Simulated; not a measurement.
In doubt: masses and optical values from hybrid runs of this build are listed as unsure (in some of the runs), which bears on the screening that GW takes from such a start.

The crystal is Sb2S3 (Stibnite).

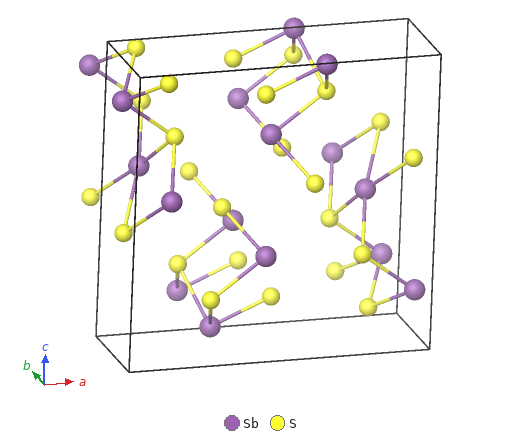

The structure (antimony purple, sulfur yellow). 1×2×1 cells are drawn.

```xyz
20
Lattice="11.3110 0.0000 0.0000 0.0000 3.8389 0.0000 0.0000 0.0000 11.2230" Properties=species:S:1:pos:R:3 pbc="T T T"
Sb    5.3231    0.9597    3.6581
Sb    0.3324    2.8792    9.2696
Sb   10.9786    0.9597    1.9534
Sb    5.9879    2.8792    7.5649
Sb    3.9655    2.8792    0.4043
Sb    1.6900    0.9597    6.0158
Sb    9.6210    2.8792    5.2072
Sb    7.3455    0.9597   10.8187
S     3.3044    0.9597    2.1527
S     2.3511    2.8792    7.7642
S     8.9599    0.9597    3.4588
S     8.0066    2.8792    9.0703
S     6.2188    2.8792    1.3804
S    10.7477    0.9597    6.9919
S     0.5633    2.8792    4.2311
S     5.0922    0.9597    9.8426
S     4.2428    2.8792    4.9258
S     1.4127    0.9597   10.5373
S     9.8983    2.8792    0.6857
S     7.0682    0.9597    6.2972
```

The cell and positions come from the Crystallography Open Database and are kept as given unless a step says otherwise. Spin-orbit coupling is left out unless a run names it. PAW set soft_2, made with PBE.

Gaps computed with an electronic-structure code without a self-energy: HSE06 1.82 eV, PBE0 2.43 eV and LDA 1.21 eV.

Q: What gap should G0W0 on HSE06 give (2×4×2 mesh, 676 empty bands, screening to 72 eV, default PAW files)?

About 1.85 eV: on its mesh the run moves the gap from 1.82 eV by +0.03 eV. Among the scalar-relativistic levels given, HSE06 is nearest (−0.03 eV). Bands and cutoff are finite, so the gap is not at the basis limit. The miss can reach some tenths of an eV and take either sign; the mesh is an error of its own. The 2×4×2 mesh is coarse for this cell (its supercell is 15 Å along the shortest edge). The RPA ε∞ on it, from the HSE06 start, is 6.70, 9.69 and 10.10; such meshes misread the long-range screening, most where the gap is narrow. The many-body steps are scalar-relativistic: spin-orbit coupling is not in them.

What the underlying runs cost (Sb2S3, 20 atoms, k-mesh 2×4×2, cutoff 420 eV), all on 1 × NVIDIA GB200 with 32 threads of Arm Neoverse V2, shared host:

| run | level | empty bands | screening cutoff | frequencies | wall time |
| --- | --- | --- | --- | --- | --- |
| SCF and bands | HSE06 | – | – | – | 15 s |
| G0W0 | HSE06 | 676 | 72 eV | contour deformation | 97 s |
| SCF and bands | PBE0 | – | – | – | 16 s |

[Paths, hosts, dates, memory and timing lines, banners, echoed tables and standing remarks are left out of the program output.]

[Logs are printed without paths, hosts, clocks, repeated set-up lines and the standing remarks that a program may print on its own settings, such as how far it seeks lower states.]

[Runs of the session that timed out or met a known fault of the program may be left out.]

[Cells called generated may have been cut or substituted from an entry of the Crystallography Open Database or the Materials Project.]

[Hosts, paths, dates, database ids (printed as entryN), source tags and the programs' standing remarks are cut or masked in the printed files.]
